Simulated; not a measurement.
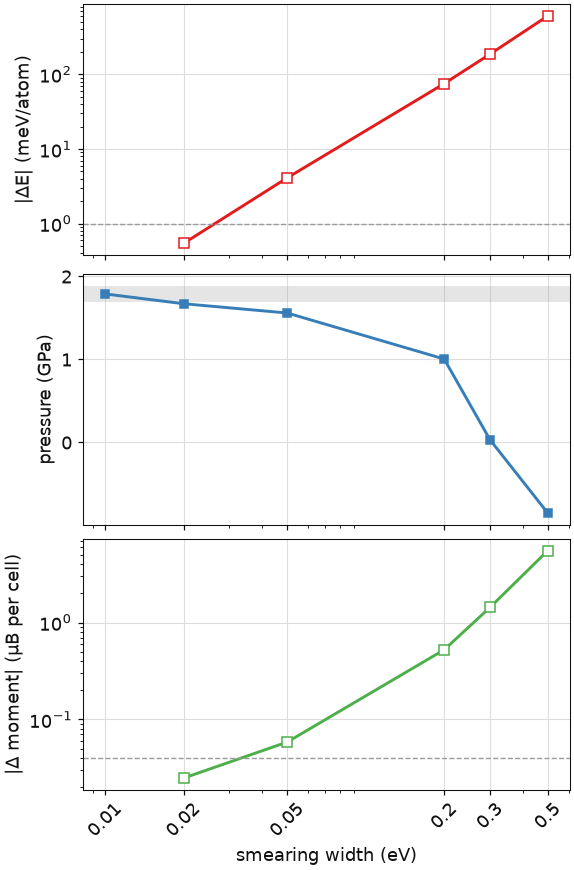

Scan of the smearing width.
FeCo3 (Pm-3m, 4 atoms in the cell); DFT PBE, scalar-relativistic, plane waves, PAW; cutoff 420 eV, 12×12×12 k-mesh, collinear spins, Fermi–Dirac smearing.
ΔE is the free energy less its value at the smallest setting, 0.01 eV.
Dashed lines or grey bands mark the tolerance: 1 meV/atom, 0.1 GPa and 0.04 μB per cell.
On logarithmic panels, open markers lie below the reference value and filled ones above.

### From which setting is the free energy converged to 1 meV/atom?

The free energy is within 1 meV/atom of the smallest setting's value from 0.02 eV down. It is off by 610 meV/atom at 0.5 eV, 75 meV/atom at 0.2 eV and 4.1 meV/atom at 0.05 eV (always below it). The free energy falls with the width because it holds the −TS term of the fractional occupations.

### How does the pressure behave (tolerance 0.1 GPa)?

The pressure at the last setting but one, 0.02 eV, is still more than 0.1 GPa from the smallest setting's value, so the scan doesn't show it converged. It is −0.9 GPa at 0.5 eV, 1.0 GPa at 0.2 eV, 1.7 GPa at 0.02 eV and 1.8 GPa at 0.01 eV.

### How does the absolute moment ∫|m| behave (tolerance 0.04 μB per cell)?

The absolute moment ∫|m| is within 0.04 μB per cell of the smallest setting's value from 0.02 eV down. It is off by 5.5 μB per cell at 0.5 eV, 0.52 μB per cell at 0.2 eV and 0.058 μB per cell at 0.05 eV (always below it).

Run times: 6 timed runs behind this (PBE single point; inputs of 4 atoms) took 28 to 41 s of wall time each (median 30 s), on one thread of Arm Neoverse V2. Launch command: `dft run input.yaml --threads 1 --pin off --max-ram 2560MiB --backend cpu --events-out ev --progress --plain --runs-dir out`. The hosts were shared, and the program was a development build.
